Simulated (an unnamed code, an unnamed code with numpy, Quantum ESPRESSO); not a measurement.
# Quantum ESPRESSO and the unnamed code on the carriers of SrCl2, part 4 of 4

How far can the band-edge numbers of SrCl2 be trusted? Compute them twice, with different programs.

Quantum ESPRESSO 7.5 and the unnamed code; DFT LDA, scalar-relativistic, plane waves, GBRV ultrasoft pseudopotentials (the session's first sound run).

So far, mean eps_0 (ions relaxed, fixed cell): step 8 (modes, infrared intensities and the static constant …) 7.23.

### Step 9. Bands over the whole zone, the unnamed code

This step: DFT LDA, scalar-relativistic, plane waves, PAW (unnamed code).

input.yaml

```yaml
crystal:
  lattice:
    - [0.0, 3.399473375, 3.399473375]
    - [3.399473375, 0.0, 3.399473375]
    - [3.399473375, 3.399473375, 0.0]
  atoms:
    - { symbol: Sr, position: [0.0, 0.0, 0.0] }
    - { symbol: Cl, position: [0.25, 0.25, 0.25] }
    - { symbol: Cl, position: [0.75, 0.75, 0.75] }
kpoints:
  mp_grid: { grid: [6, 6, 6] }
  band_path:
    path:
      - [[0.0, 0.0, 0.0], [0.5, 0.0, 0.5], [0.625, 0.25, 0.625]]
      - [[0.375, 0.375, 0.75], [0.0, 0.0, 0.0], [0.5, 0.5, 0.5], [0.5, 0.25, 0.75], [0.5, 0.0, 0.5]]
    npoints: 8
hamiltonian:
  xc: lda
scf:
  occupations: { method: gaussian, width: 0.01 }
  n_extra_bands: 9
output:
  eigenvalues: true
  boltztrap: { nscf_kmesh: [14, 14, 14] }
checkpoint:
  read: start.run
  write: ck
  compress: false
  write_wavefunctions: false
  write_every: 100000
```

The run is started by

```sh
> dft run input.yaml --threads 4 --pin off --max-ram 9216MiB --backend cpu --events-out ev --progress --plain --runs-dir out
```

Numbers of over 12 decimals in the logs are rounded to 6 here.

Log:

```text
scf.n_extra_bands = 9 over 12 filled bands (N_el = 24.0): the run solves 21 bands
Engine: dft, aarch64-unknown-linux-gnu
Pseudopotentials: kind: paw
Pseudopotential: Sr, paw, valence charge 10, recommended cutoff 420 eV (normal), Sr.paw
Pseudopotential: Cl, paw, valence charge 7, recommended cutoff 420 eV (normal), Cl.paw
Functional definition: SPW92
  exchange = slater_x
  correlation = pw_c
Crystal: 3 atoms, lattice volume = 78.571 Å³
[...]
--- Band table (eV; the first three rows and the last of 16) ---
  k-point 0: bands = [... 8 lower, 1.1596, 3.2519, 3.2519, 3.2519, 8.8041, 9.4049, 9.4049, 12.3855, ... 5 higher]
  k-point 1: bands = [... 8 lower, 1.3892, 2.8847, 3.0733, 3.0733, 9.4430, 9.6626, 9.6626, 11.4816, ... 5 higher]
  k-point 2: bands = [... 8 lower, 1.8219, 2.2782, 2.6958, 2.6958, 10.0417, 10.0417, 10.2584, 11.6925, ... 5 higher]
  k-point 15: bands = [... 8 lower, 1.8682, 2.6700, 3.2203, 3.5449, 9.2535, 10.7110, 10.7570, 11.0404, ... 5 higher]
[key lines of the parts left out:]
SCF converged after 2 iterations
Free energy (F): -5540.094531 eV
Fermi energy:    6.178393 eV
```

The job ended after 4.2 s (4 threads of Arm Neoverse N1, shared host; peak memory 0.33 GiB).

Numbers from this step:

```
free energy                         : -5540.0945 eV
energy per atom                     : -1846.6982 eV
gap on the ground-state mesh        : 5.100 eV
direct gap on the ground-state mesh : 5.100 eV
```

The electronic bands at the labelled points (eV, zero at the Fermi level of the run; v1 is the highest filled band, c1 the lowest empty one):

```csv
point,v4,v3,v2,v1,c1,c2,c3,c4
Γ,-5.02,-2.93,-2.93,-2.93,2.63,3.23,3.23,6.21
X,-4.66,-3.03,-3.03,-2.55,2.55,4.48,5.02,5.53
U,-4.49,-3.40,-3.16,-2.68,3.06,4.54,4.68,5.06
jump to K,-4.49,-3.40,-3.16,-2.68,3.06,4.54,4.68,5.06
Γ,-5.02,-2.93,-2.93,-2.93,2.63,3.23,3.23,6.21
L,-4.26,-4.07,-3.73,-3.73,3.96,3.96,4.96,5.04
W,-3.93,-3.93,-2.93,-2.67,3.37,4.28,4.65,4.65
X,-4.66,-3.03,-3.03,-2.55,2.55,4.48,5.02,5.53
```

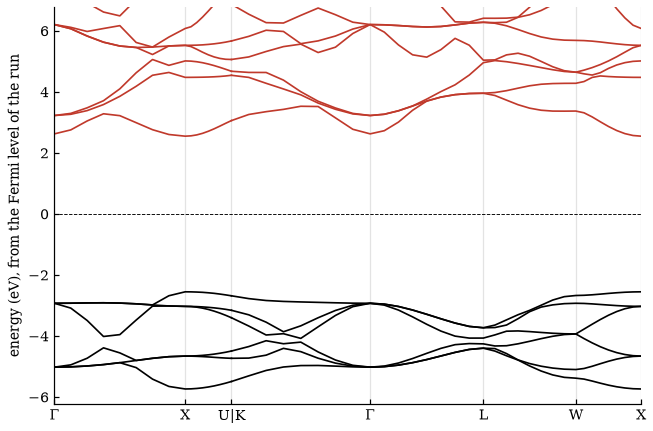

Electronic bands along the path; lines of filled and empty bands in two colours.

The path shows a direct gap of 5.10 eV (valence top at X, conduction bottom at X).

### Step 10. Effective masses, the unnamed code

input.yaml, the sections that differ from step 9:

```yaml
kpoints:
  mp_grid: { grid: [6, 6, 6] }
output:
  eigenvalues: true
  eigenstates:
    kpoints:
      - [0.0, -0.5, -0.5]
      - [0.0, -0.495671656, -0.495671656]
      - [0.004328344, -0.5, -0.495671656]
      - [0.004328344, -0.495671656, -0.5]
      - [0.003060601, -0.496939399, -0.493878797]
      - [-0.003060601, -0.496939399, -0.5]
      - [0.003060601, -0.493878797, -0.496939399]
      - [-0.003060601, -0.5, -0.496939399]
      [... 151 more points cut here ...]
# crystal, hamiltonian, scf, checkpoint: as in step 9
```

Log:

```text
[...]
Crystal: 3 atoms, lattice volume = 78.571 Å³
Basis set: ecut = 420 eV, 1471 PW (Γ)
Bands: 21, of which v1, the nominal top of the filled ones, is band 12 counted from 1 (11 counted from 0)
Symmetry: 48 space group operations
[...]
k-points: 16 of 216
[...]
--- Band table (eV; the first three rows and the last of 16) ---
  k-point 0: bands = [... 8 lower, 1.1596, 3.2519, 3.2519, 3.2519, 8.8041, 9.4049, 9.4049, 12.3855, ... 5 higher]
  k-point 1: bands = [... 8 lower, 1.3892, 2.8847, 3.0733, 3.0733, 9.4430, 9.6626, 9.6626, 11.4816, ... 5 higher]
  k-point 2: bands = [... 8 lower, 1.8219, 2.2782, 2.6958, 2.6958, 10.0417, 10.0417, 10.2584, 11.6925, ... 5 higher]
  k-point 15: bands = [... 8 lower, 1.8682, 2.6700, 3.2203, 3.5449, 9.2535, 10.7110, 10.7570, 11.0404, ... 5 higher]
[key lines of the parts left out:]
SCF converged after 2 iterations
Free energy (F): -5540.094531 eV
Fermi energy:    6.178393 eV
```

Elapsed: 5 s, on 4 threads; peak memory 0.37 GiB; 19 s of CPU time.

This step gave:

```yaml
gap: 5.100 eV
least_direct_gap_at_the_extrema: 5.100 eV
```

Principal masses from central differences at 0.008 and 0.03 1/Å; none where several bands meet, where no mass tensor could be fitted or where the gap at the point is too small for a parabola. Band extrema:

```csv
band,point,k1,k2,k3,valleys in the zone,degeneracy,E - E_VBM (eV),direct gap there (eV),m1 (m_e),m2 (m_e),m3 (m_e),DOS mass of one valley (m_e),conductivity mass (m_e),non-parabolicity (1/eV)
conduction,X,0,-0.5,-0.5,3,1,5.1,5.1,0.594,0.594,0.915,0.686,0.673,-
conduction,Γ,0,0,0,1,1,5.176,5.552,0.363,0.363,0.363,0.363,0.363,-
valence,X,0,-0.5,-0.5,3,1,0,5.1,0.383,3.45,3.45,1.66,0.94,-
```

Cartesian directions of the cell. Directional masses, by row:

```csv
band,point,branch from the edge,offset from the edge (eV),m along 100 (m_e),m along 010 (m_e),m along 001 (m_e),m along 110 (m_e),m along 101 (m_e),m along 011 (m_e),m along 111 (m_e)
conduction,X,1,0,0.914,0.594,0.594,0.72,0.72,0.594,0.673
conduction,Γ,1,0,0.363,0.363,0.363,0.363,0.363,0.363,0.362
valence,X,1,0,0.383,3.47,3.47,0.689,0.689,3.45,0.939
```

The refined gap is 5.100 eV, within a few meV of the value on the ground-state mesh.

### Step 11. Transport from the interpolated bands, the unnamed code

This step: DFT LDA, scalar-relativistic, plane waves, PAW (unnamed code with numpy post-processing).

Numbers from this step:

- gap used: 5.100 eV

Mean of the diagonal. Table of Seebeck coefficient by n-type doping:

```csv
n-type doping (cm^-3),300 K (μV/K),600 K (μV/K),900 K (μV/K)
1.0e17,-742,-838,-894
1.0e18,-544,-640,-695
3.0e18,-450,-546,-600
1.0e19,-347,-442,-497
3.0e19,-256,-349,-403
1.0e20,-165,-250,-302
3.0e20,-98.4,-167,-213
1.0e21,-48.4,-91.9,-127
```

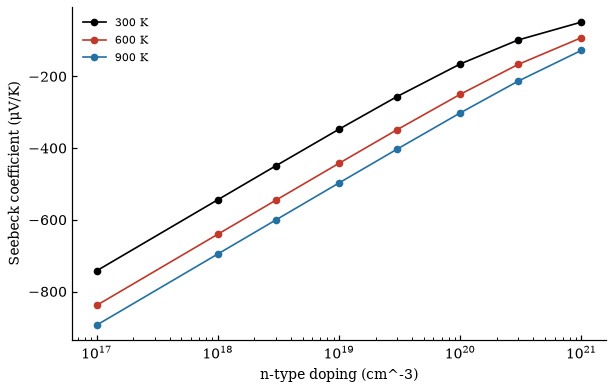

Seebeck coefficient against n-type doping.

Mean of the diagonal. Table of Seebeck coefficient by p-type doping:

```csv
p-type doping (cm^-3),300 K (μV/K),600 K (μV/K),900 K (μV/K)
1.0e17,865,950,1009
1.0e18,667,752,811
3.0e18,572,657,716
1.0e19,469,554,612
3.0e19,375,459,518
1.0e20,274,356,415
3.0e20,186,264,322
1.0e21,103,169,226
```

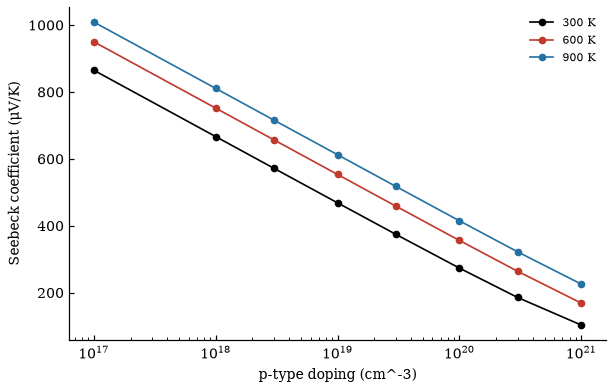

Seebeck coefficient, plotted against p-type doping.

Settings: bands on 14×14×14 points, 692 star functions (5 a point), sums on 90×90×90; no shift of the gap.

The thermal density-of-states mass of electrons, 1.5 mₑ, agrees with 1.4 mₑ from the curvature and the valley count.

### Step 12. Deformation potentials, the unnamed code

Numbers from this step:

```yaml
bulk_modulus: 44.2 GPa
conduction_volume_potential: 3.734 eV, from the deepest semicore band
valence_volume_potential: 2.839 eV, from the deepest semicore band
u_of_the_x_valleys: -0.17 eV, Herring-Vogt Xi_u of that conduction valley
effective_acoustic_potentials: 3.74 eV, electrons, as the scattering model takes them: the volume part, with a shear part where a uniaxial potential or b and d were obtained; below cubic symmetry the r.m.s. over the strain directions that were run, each counted once
volume_deformation_potential_of_the_gap: 0.894 eV, dE_gap/dlnV
pressure_coefficient_of_the_gap: -20.2 meV/GPa
```

Central differences at +-0.005; hydro per unit volume strain; trig: xy = yz = xz; mean over a degenerate set; potential at the nuclei: smooth potential under a Gaussian of 0.2 Å, mean over atoms; neither reference gives absolute potentials. Deformation, by row:

```csv
strain,band,point,kx (Å⁻¹),ky (Å⁻¹),kz (Å⁻¹),"dE/d(strain), from the electrostatic potential at the nuclei (eV)",the same from the deepest semicore band (eV),lowest branch less the mean (eV),highest branch less the mean (eV)
hydro,conduction,X,-0.924,0,0,1.294,3.734,-,-
hydro,conduction,Γ,0,0,0,-3.49,-1.051,-,-
hydro,valence,X,-0.924,0,0,0.399,2.839,-,-
zz,conduction,X,-0.924,0,0,1.35,3.788,-,-
zz,conduction,X,0,0,-0.924,1.18,3.618,-,-
zz,conduction,Γ,0,0,0,-3.485,-1.046,-,-
zz,valence,X,-0.924,0,0,2.624,5.063,-,-
zz,valence,X,0,0,-0.924,-4.053,-1.614,-,-
trig,conduction,X,-0.924,0,0,-0.011,-0.017,-,-
trig,conduction,Γ,0,0,0,0.005,-0.001,-,-
trig,valence,X,-0.924,0,0,0,-0.007,-,-
```

One per cent more volume, by uniform scaling, moves the gap of 5.10 eV by +9 meV.

### Step 13. Zone-centre phonons and dielectric response, the unnamed code

The force constants come from the linear response of the density to a displacement.

This step: DFT LDA, scalar-relativistic, plane waves, PAW (unnamed code).

input.yaml, the sections that differ from step 10:

```yaml
scf:
  occupations: { method: fixed }
output:
  eigenvalues: true
phonons:
  method: dfpt
  dielectric: true
  rigid_motions: translations
# crystal, kpoints, hamiltonian: as in step 10
# checkpoint: removed
```

Log:

```text
[...]
Crystal: 3 atoms, lattice volume = 78.571 Å³
Basis set: ecut = 420 eV, 1471 PW (Γ), exchange–correlation on 72×72×72 points (8 copies of the dense FFT grid, shifted against one another)
Bands: 16, of which v1, the nominal top of the filled ones, is band 12 counted from 1 (11 counted from 0)
Symmetry: 48 space group operations
k-points: 46 of 216 (irreducible under 4 space group operations, time reversal used)
[...]
optical modes at Γ + LO–TO along q̂ = [1.0000, 0.0000, 0.0000]:
      ω (cm⁻¹)  modes    IR ((D/Å)²/amu)
[...]
optical modes at Γ + LO–TO along q̂ = [0.0000, 1.0000, 0.0000]:
      ω (cm⁻¹)  modes    IR ((D/Å)²/amu)
[...]
236.18      1             3.6438
  optical modes at Γ + LO–TO along q̂ = [0.0000, 0.0000, 1.0000]:
      ω (cm⁻¹)  modes    IR ((D/Å)²/amu)
        155.45      2             7.2877
        191.62      3             0.0000
        236.18      1             3.6438
[key lines of the parts left out:]
SCF converged after 7 iterations
Free energy (F): -5540.094531 eV
Fermi energy:    3.628199 eV
```

Wall time 14 s (4 threads); peak memory 0.51 GiB; 54 s of CPU time.

This step gave:

```
VBM k       : -0.5, 0, -0.5
CBM k       : 0, -0.5, -0.5
point group : m-3m
```

ε∞:

```
3.13 0.00 0.00
0.00 3.13 0.00
0.00 0.00 3.13
```

ε₀ (ions relaxed, fixed cell):

```
7.22 0.00 0.00
0.00 7.22 0.00
0.00 0.00 7.22
```

Born charge (rows field, columns displacement) (e), principal values of the symmetric part by kind of site:

```csv
atom,atoms with these values,low,middle,high,mean
Sr1,1,2.49,2.49,2.49,2.49
Cl2,2,-1.24,-1.24,-1.24,-1.24
```

In full for Cl2:

```
-1.24  0.00  0.00
 0.00 -1.24  0.00
 0.00  0.00 -1.24
```

The ions raise the dielectric constant from 3.13 to 7.22, as means over the axes. At Γ itself the modes leave out the LO-TO term; with it the longitudinal polar modes lie above their transverse partners.

### Step 14. Summary of results

| Quantity | Value |
| --- | --- |
| gap | 5.10 (Quantum ESPRESSO), 5.10 (unnamed code) eV |
| electron conductivity mass | 0.672 (Quantum ESPRESSO), 0.673 (unnamed code) mₑ |
| Seebeck, n-type 1e19 cm⁻³, 300 K | -348 (Quantum ESPRESSO), -347 (unnamed code) µV/K |
| Seebeck, p-type 1e19 cm⁻³, 300 K | 469 (Quantum ESPRESSO), 469 (unnamed code) µV/K |
| volume deformation potential of the gap | 0.889 (Quantum ESPRESSO), 0.894 (unnamed code) eV |
| pressure coefficient of the gap | -20.1 (Quantum ESPRESSO), -20.2 (unnamed code) meV/GPa |
| bulk modulus | 44.3 (Quantum ESPRESSO), 44.2 (unnamed code) GPa |
| C44 | 11.6 (Quantum ESPRESSO), 11.6 (unnamed code) GPa |
| ε∞ | 3.13 (Quantum ESPRESSO), 3.13 (unnamed code) |
| static dielectric constant | 7.23 (Quantum ESPRESSO), 7.22 (unnamed code) |

**Reading.** The gaps differ by 1 meV. Among the quantities of the table that exceed 0.2 in their units, and the masses, the largest relative difference is in the volume deformation potential of the gap (0.6 %), and the median over these 10 is 0.1 %. The programs use different potentials, which explains part of the differences. Potentials of a single edge depend on each program's reference level, so only differences of edges are ranked here. The runs shown took CPU time: 88 s in the unnamed code, on shared hosts. The structure was relaxed in Quantum ESPRESSO beforehand. The strained runs behind the potentials are not shown. Semilocal functionals usually give gaps that are too small, and light masses that are too light along with them. Spin–orbit coupling is left out, which can shift and split bands of the heavier elements.

[Launcher and loader lines and one remark on files are left out of these logs.]

[Logs are printed without paths, hosts, clocks, repeated set-up lines and the standing remarks that a program may print on its own settings, such as how far it seeks lower states.]

[Hosts, paths, dates, database ids (printed as entryN), source tags and the programs' standing remarks are cut or masked in the printed files.]
